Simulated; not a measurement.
# SnPHO3 (Cc): G0W0 under other settings

Aim: change settings of a G0W0 run on SnPHO3 (Cc) and see what moves.

Program: an electronic-structure code. Level of theory: G0W0 on PBE, plane waves, PAW; PAW set soft_1. Results are calculated unless marked as measured.

## (1) The structure

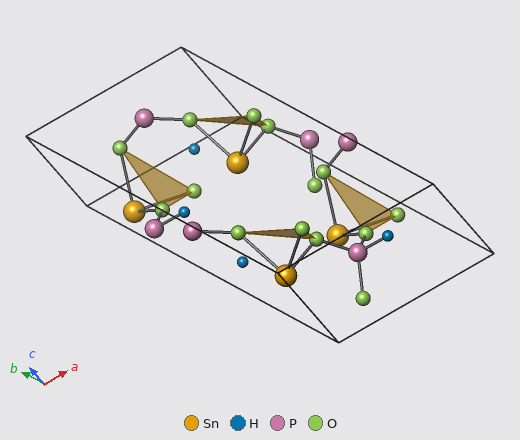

The starting structure, seen from a free direction (tin orange, hydrogen blue, phosphorus pink, oxygen green). This picture shows the conventional cell, with its axes. Bonds to atoms that aren't drawn are left out. Some periodic images of atoms are drawn too.

Geometry: measured cell, ions relaxed with PBE. The runs that relaxed it are not among those shown.

## (2) The base run: 2×2×4 mesh, 374 empty bands, screening to 96 eV, PAW set soft_1 files

Now the one-shot GW correction: screening in the RPA, then the self-energy of the levels asked for. This step takes PAW set soft_1 files.

Contents of input.yaml:

```yaml
crystal:
  lattice:
    - [3.53785, -6.1734, 0.0]
    - [3.53785, 6.1734, 0.0]
    - [-2.4064519505, 0.0, 4.0161146174]
  atoms:
    - { symbol: Sn, position: [0.0346348397, 0.7576168482, 0.9413116492] }
    - { symbol: Sn, position: [0.7576168482, 0.0346348397, 0.4413116492] }
    - { symbol: H, position: [0.4125363365, 0.3019608886, 0.896928282] }
    - { symbol: H, position: [0.3019608886, 0.4125363365, 0.396928282] }
    - { symbol: P, position: [0.6386177545, 0.3656956079, 0.108934328] }
    - { symbol: P, position: [0.3656956079, 0.6386177545, 0.608934328] }
    - { symbol: O, position: [0.762687513, 0.6070401173, 0.4190579079] }
    - { symbol: O, position: [0.6070401173, 0.762687513, 0.9190579079] }
    - { symbol: O, position: [0.5656347291, 0.1431609431, 0.173991049] }
    - { symbol: O, position: [0.1431609431, 0.5656347291, 0.673991049] }
    - { symbol: O, position: [0.7922713772, 0.3988630448, 0.916646784] }
    - { symbol: O, position: [0.3988630448, 0.7922713772, 0.416646784] }
kpoints:
  mp_grid: { grid: [2, 2, 4] }
hamiltonian:
  xc: pbe
  pseudopotentials: { kind: paw, paw: { folder: soft_1 } }
scf:
  occupations: { method: fixed }
gw:
  n_empty_bands: 374
  ecut_chi: 96
  qp_bands: [v4, c4]
  qp_kpoints: band_edges
  screening: { model: contour_deformation }
```

Started as:

```
> dft run input.yaml --threads 2 --pin off --max-ram 92160MiB --backend cuda --events-out ev --progress --plain --runs-dir out --devices 1 --max-vram 13GiB
```

Numbers of over 12 decimals in the logs are rounded to 6 here.

Log:

```text
GPUs: using 1 of 1 available (devices: 1).
Engine: dft, x86_64-unknown-linux-gnu
Pseudopotentials: kind: paw
Pseudopotential: Sn, paw, valence charge 14, recommended cutoff 420 eV (normal), soft_1/Sn.paw
Pseudopotential: H, paw, valence charge 1, recommended cutoff 420 eV (normal), soft_1/H.paw
Pseudopotential: P, paw, valence charge 5, recommended cutoff 420 eV (normal), soft_1/P.paw
Pseudopotential: O, paw, valence charge 6, recommended cutoff 420 eV (normal), soft_1/O.paw
Functional definition: PBE
  parameter kappa = 0.804
  parameter beta = 0.066725
  exchange = pbe_x(kappa = kappa, mu = beta*pi^2/3)
  correlation = pbe_c(beta = beta)
device memory: the entry about to start is reckoned to put 2.1 GiB on a device that reports 48.0 GiB free (of which the cap on the GPU budget leaves the run 13.0 GiB)
GPU FFT provider: cuFFT
GPU libraries: cuBLAS 13.8.2, cuFFT 12.4.0, cuSOLVER 12.3.4
Crystal: 12 atoms, lattice volume = 175.428 Å³
Basis set: ecut = 420 eV, 3423 PW (Γ)
Bands: 50, of which v1, the nominal top of the filled ones, is band 38 counted from 1 (37 counted from 0)
Symmetry: 2 space group operations
Space group: Cc (ITA 9), of the structure as read, at distance tolerance 5.6e-5 Å
k-points: 9 of 16 (time reversal used)
Non-local potential: Sn, projectors of the file, l = 0: 2, l = 1: 2, l = 2: 2, l = 3: 1
Non-local potential: H, projectors of the file, l = 0: 2, l = 1: 1
Non-local potential: P, projectors of the file, l = 0: 2, l = 1: 2, l = 2: 1
Non-local potential: O, projectors of the file, l = 0: 2, l = 1: 2, l = 2: 1
PAW form: soft (Blöchl's): semilocal exchange-correlation on the pseudo side does not see the compensation charge
PAW one-centre angular grid: Sn, 590 points (default); XC on 64 Gauss nodes
PAW one-centre angular grid: H, 110 points (default); XC on 64 Gauss nodes
PAW one-centre angular grid: P, 110 points (default); XC on 64 Gauss nodes
PAW one-centre angular grid: O, 110 points (default); XC on 64 Gauss nodes
Initial density: superposition of atomic densities (chi_scale 0.1, normalization cell, long waves kept (reshape's long-wave potential 0.29 eV rms))
Initial wavefunctions: pseudopotential atomic-orbital guess
GPU buffer pool allocated for 73728 grid points (all kernels)
GPU transforms: local potential and band sums: pruned to the plane-wave sphere, on 48×48×32
Functional: x = pbe(κ = 0.804, μ = 0.219515), c = pbe(β = 0.066725)
SCF iter   1: F=—  HF=-17002.346185 eV  |F-HF|=—  |Δ(HF+E_count)|=         —  Δρ=7.79e-2  dr2=9.51e0  ethr=3.10e-3  ⟨swp⟩=5.0  Hψ=1792  notcnv=0  defer=78
preconditioner: auto → Resta (q_TF=auto, 2.373 Å⁻¹)  ε∞=2.9  [insulator: Δε(μ)=3.884 eV  Ē_g=17.947 eV  n_scr=42 (ndim 8)  ℏωp=24.4 eV  f_vac=0.044  ε∞_Penn≈2.9]
[...]
NSCF: frozen V_eff on 1 k-points
device memory: the entry about to start is reckoned to put 0.8 GiB on a device that reports 55.2 GiB free (of which the cap on the GPU budget leaves the run 13.0 GiB)
NSCF: frozen V_eff on 1 k-points
SCF converged after 11 iterations
Free energy (F): -16999.564067 eV
Harris-Foulkes:  -16999.564067 eV  (|F-HF|=4.89e-9)
Internal energy: -16999.564067 eV  (E = F + TS)
E sigma→0 (E₀):  -16999.564067 eV
Fermi energy:    4.551416 eV
--- Per-component energies (eV) ---
  E_band       = -466.078454
  E_kinetic    = 1532.912107
  E_local      = -6093.872515  (includes V_loc(G=0)·N_el)
  E_nonlocal   = 665.668801
  E_hartree    = 2604.420075
  E_xc         = -848.729457
  E_vxc        = -857.810431  (∫ρ·V_xc dr)
  E_paw        = -10831.572988  (= ΣΔE_a)
  E_vpaw       = -921.822138  (= ΣTr[D̂ρ^β])
  E_aug_tail   = 0.003085  (compensation charges beyond the density's cutoff)
  E_ewald      = -4028.393175
  E_smearing   = -0.000000  (= −TS)
  E_closure    = 0.000000  (closes the sum)
  Σ components = -16999.564067   (vs F -16999.564067, Δ=0.00e0)
--- Band table (eV; the first three rows and the last of 9) ---
  k-point 0: bands = [... 34 lower, 2.7989, 2.8935, 3.7145, 4.5514, 8.3251, 9.5656, 9.6377, 9.8452, ... 8 higher]
  k-point 1: bands = [... 34 lower, 2.7632, 3.1447, 3.5445, 4.2663, 8.3206, 8.9760, 9.6202, 10.2104, ... 8 higher]
  k-point 2: bands = [... 34 lower, 3.1615, 3.1615, 3.7258, 3.7258, 8.1476, 8.1476, 10.0584, 10.0584, ... 8 higher]
  k-point 8: bands = [... 34 lower, 3.1697, 3.1697, 3.7717, 3.7717, 8.2024, 8.2024, 9.5552, 9.5552, ... 8 higher]
--- G₀W₀: contour deformation, 6 samples at zero and on the imaginary axis and 1 off it, 16 q-points, 374 empty bands' worth ---
  eigenvalues of the whole cell's RPA ε∞ on this k-mesh (on a slab, of 1 + 4πα/V) = 3.2896, 3.4112, 3.4605; static W/v taken at q = 0 is 0.294514
  gw.qp_kpoints: band_edges: 9 of 9 stored k-points solved, in 1 pass; an edge of the gap read off the rows below is read off those points alone
    ik  band        ε_KS         Σx   Σc(E_QP)       V_xc       Z   E_QP_lin       E_QP  E_QP is
     0    35      2.7989   -24.4958     4.3079   -19.1733  0.7612     1.7676     1.7844  root
     0    36      2.8935   -25.5053     4.7531   -19.7891  0.7520     1.9144     1.9305  root
     0    37      3.7145   -21.8878     3.0232   -17.8594  0.7792     2.6955     2.7093  root
     0    38      4.5514   -20.5090     2.0592   -17.5610  0.7911     3.6540     3.6627  root
     0    39      8.3251    -7.6778    -3.5176   -11.9599  0.8214     9.0960     9.0896  root
     0    40      9.5656    -9.4009    -3.6168   -13.9841  0.8062    10.5439    10.5320  root
     0    41      9.6377    -7.0314    -3.8216   -11.6809  0.8143    10.4747    10.4656  root
     0    42      9.8452    -8.6485    -3.7339   -13.3347  0.8059    10.8099    10.7975  root
[...]
8    39      8.2024    -7.5587    -3.3096   -11.5546  0.8206     8.8937     8.8887  root
     8    40      8.2024    -7.5587    -3.3096   -11.5546  0.8206     8.8937     8.8887  root
     8    41      9.5552    -8.3409    -3.7098   -12.9724  0.8115    10.4878    10.4769  root
     8    42      9.5552    -8.3409    -3.7098   -12.9724  0.8115    10.4878    10.4769  root
```

Wall time 18 s (1 × NVIDIA H100 80GB HBM3 (shared by 6 runs) with 2 threads of AMD EPYC 7R13 (Zen 3), shared host); peak memory 1.5 GiB; 22 s of CPU time.

Reading the cycles: dr2 is the Hartree energy of the density residual (eV), the measure of convergence; HF is the Harris–Foulkes estimate of the energy, which meets the free energy F at convergence.

Numbers from this step:

```
bands summed                                 : 412
RPA ε∞ on this mesh (eigenvalues)            : 3.290, 3.411, 3.461
plane waves in the screening matrix          : 371
q-points in the mesh                         : 16
G0W0 gap on the mesh                         : 5.179 eV
k of the valence top                         : 0, 0, 0
k of the conduction bottom                   : 0, 0, -0.5
starting gap on the mesh                     : 3.596 eV
Z at the valence top                         : 0.7911
Z at the conduction bottom                   : 0.8194
least direct G0W0 gap on the computed points : 5.427 eV
```

The gap on the mesh goes from 3.60 eV to 5.18 eV, a correction of +1.58 eV. Between the two edge states, bare exchange in place of the xc potential would open the gap by 6.96 eV, and correlation takes back 5.38 eV.

## (3) Variant: coarser q mesh

input.yaml: that of step 2 with these lines changed.

```diff
@@ -26,4 +26,4 @@
 gw:
-  n_empty_bands: 374
-  ecut_chi: 96
+  n_empty_bands: 398
+  ecut_chi: 100
   qp_bands: [v4, c4]
@@ -31 +31,2 @@
   screening: { model: contour_deformation }
+  q_mesh: [1, 1, 2]
```

Log:

```text
GPUs: using 1 of 1 available (devices: 1).
[...]
GPU FFT provider: cuFFT
GPU libraries: cuBLAS 13.8.2, cuFFT 12.4.0, cuSOLVER 12.3.4
Crystal: 12 atoms, lattice volume = 175.428 Å³
Basis set: ecut = 420 eV, 3423 PW (Γ)
Bands: 50, of which v1, the nominal top of the filled ones, is band 38 counted from 1 (37 counted from 0)
Symmetry: 2 space group operations
[...]
k-points: 9 of 16 (time reversal used)
[...]
GPU buffer pool allocated for 73728 grid points (all kernels)
[...]
SCF iter   1: F=—  HF=-17002.346185 eV  |F-HF|=—  |Δ(HF+E_count)|=         —  Δρ=7.79e-2  dr2=9.51e0  ethr=3.10e-3  ⟨swp⟩=5.0  Hψ=1792  notcnv=0  defer=78
[...]
SCF iter  11: F=-16999.564067 eV  HF=-16999.564067 eV  |F-HF|=4.89e-9  |Δ(HF+E_count)|=   1.71e-8  Δρ=1.84e-6  dr2=6.44e-9  ethr=1.32e-10  ⟨swp⟩=1.8  Hψ=1068  notcnv=0
SCF 1 converged in 11 iterations: F = -16999.564067 eV  dr2 = 6.44e-9
[...]
NSCF: frozen V_eff on 9 k-points
[...]
G₀W₀ screening: q 1/2
[... further progress lines ...]
[...]
SCF converged after 11 iterations
Free energy (F): -16999.564067 eV
[...]
Internal energy: -16999.564067 eV  (E = F + TS)
E sigma→0 (E₀):  -16999.564067 eV
Fermi energy:    4.551416 eV
[...]
--- Band table (eV; the first three rows and the last of 9) ---
  k-point 0: bands = [... 34 lower, 2.7989, 2.8935, 3.7145, 4.5514, 8.3251, 9.5656, 9.6377, 9.8452, ... 8 higher]
  k-point 1: bands = [... 34 lower, 2.7632, 3.1447, 3.5445, 4.2663, 8.3206, 8.9760, 9.6202, 10.2104, ... 8 higher]
  k-point 2: bands = [... 34 lower, 3.1615, 3.1615, 3.7258, 3.7258, 8.1476, 8.1476, 10.0584, 10.0584, ... 8 higher]
  k-point 8: bands = [... 34 lower, 3.1697, 3.1697, 3.7717, 3.7717, 8.2024, 8.2024, 9.5552, 9.5552, ... 8 higher]
[...]
0    35      2.7989   -24.6540     4.4322   -19.1733  0.7569     1.7316     1.7505  root
     0    36      2.8935   -25.6748     4.8869   -19.7891  0.7478     1.8765     1.8948  root
     0    37      3.7145   -22.2729     3.3352   -17.8594  0.7722     2.6184     2.6363  root
     0    38      4.5514   -21.0061     2.4663   -17.5610  0.7814     3.5597     3.5726  root
     0    39      8.3251    -7.2863    -3.9041   -11.9599  0.8090     9.1025     9.0945  root
     0    40      9.5656    -9.1619    -3.8729   -13.9841  0.7979    10.5279    10.5149  root
     0    41      9.6377    -6.8378    -4.0552   -11.6809  0.8054    10.4349    10.4257  root
     0    42      9.8452    -8.4151    -3.9876   -13.3347  0.7975    10.7904    10.7771  root
[...]
8    39      8.2024    -7.2643    -3.6208   -11.5546  0.8098     8.8775     8.8718  root
     8    40      8.2024    -7.2643    -3.6208   -11.5546  0.8098     8.8775     8.8718  root
     8    41      9.5552    -8.1013    -3.9745   -12.9724  0.8026    10.4632    10.4517  root
     8    42      9.5552    -8.1013    -3.9745   -12.9724  0.8026    10.4632    10.4517  root
```

Wall time 20 s (1 × NVIDIA H100 80GB HBM3 (shared by 6 runs) with 2 threads); peak memory 1.4 GiB.

Against the base:

```
              setting  base    variant
          empty bands   374        398
screening cutoff (eV)    96        100
               q mesh     -  [1, 1, 2]
```

```
                                    quantity  variant   base
                    starting gap on the mesh    3.596  3.596
                        G0W0 gap on the mesh    5.260  5.179
least direct G0W0 gap on the computed points    5.522  5.427
                        Z at the valence top    0.781  0.791
                  Z at the conduction bottom    0.808  0.819
```

(Continued in part 2 of 2.)

[Paths, hosts, dates, memory and timing lines, banners, echoed tables and standing remarks are left out of the program output.]

[Logs are printed without paths, hosts, clocks, repeated set-up lines and the standing remarks that a program may print on its own settings, such as how far it seeks lower states.]

[Runs of the session that timed out or met a known fault of the program may be left out.]

[Cells called generated may have been cut or substituted from an entry of the Crystallography Open Database or the Materials Project.]

[Hosts, paths, dates, database ids (printed as entryN), source tags and the programs' standing remarks are cut or masked in the printed files.]
